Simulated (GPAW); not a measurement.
# Band structure of BeS

BeS, cubic, space group F4̄3m (No. 216), a = 4.850 Å. The plot shows bands calculated in GPAW with the LDA functional (a plane-wave cutoff of 600 eV). Dots are the computed points. Zero is the top of the valence band.

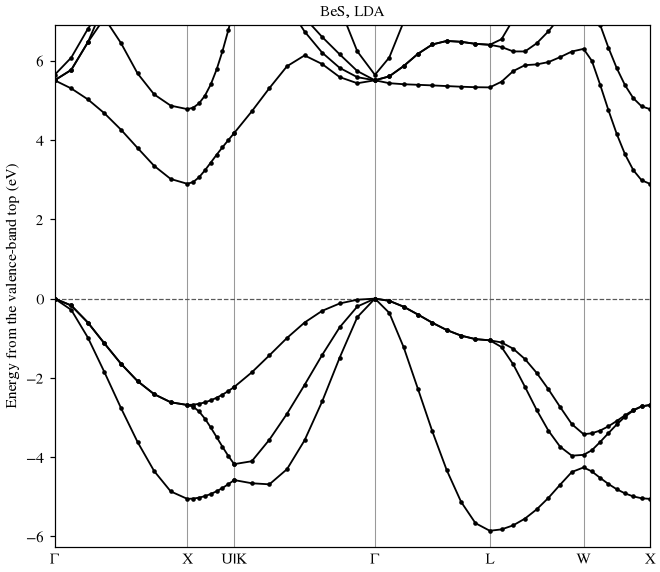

**Where on the path does the valence band peak?** At Γ.

**Where does the lowest empty state lie?** At X.

**Is the gap on this path direct, and how large is it?** Indirect, 2.90 eV; the smallest vertical gap is 5.46 eV.

LDA as a rule gives too small a gap, so the measured one is probably larger.

Measured cost of this study's runs, whether or not they are used above (GPAW, LDA, BeS, 2 atoms, cutoff 600 eV), all on 4 MPI ranks of Arm Neoverse V2, shared host:

| run | k-mesh | wall time |
| --- | --- | --- |
| SCF | 8×8×8 | 3.1 s |
| bands | – | 3.4 s |

Each time is that of one step. Some steps read the files of earlier runs, which need not all be listed here.
